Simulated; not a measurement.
# Unfolded bands of GaPt₃

GaPt₃ in the cubic space group Pm3̄m, with a = 3.910 Å. Its primitive cell is four times as large as that of a simpler lattice with one atom a cell, if the elements that take turns on its sites are counted as one. The map shows how much of each wave vector k of the small cell the states hold. For this picture levels are drawn 160 meV wide (full width at half height); dark means much weight. Calculated with the LDA functional (a plane-wave cutoff of 420 eV and 10 × 10 × 10 k-points). Zero is the Fermi level. Labels are those of the small cell's zone, taken as ideal.

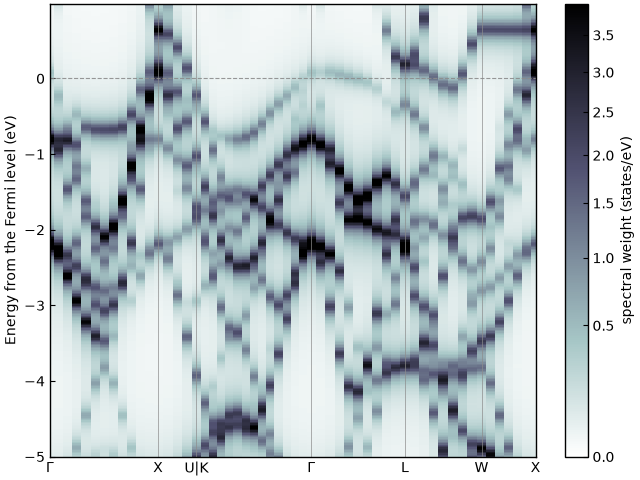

Between −5.0 eV and the Fermi level, 21 % of the weight lies in levels that hold at least 0.8 of a state (levels at one energy counted together), and 49 % in levels under half. Parts of the simple lattice's bands survive, others are split by the order. Deeper bands aren't counted, and may be mixed less or more.

At this cell the functional itself gives a pressure of −9 GPa. The run has no spin–orbit coupling, which matters for Pt. The structure is taken as given: this run doesn't tell whether it is the form that the compound takes at room conditions.

Measured cost: 15 s on 2 threads of Arm Neoverse V1, shared host (SCF, states at listed k-points, bands and DOS, LDA, GaPt3, 4 atoms, k-mesh 10×10×10, cutoff 420 eV, dense mesh 12×12×12).
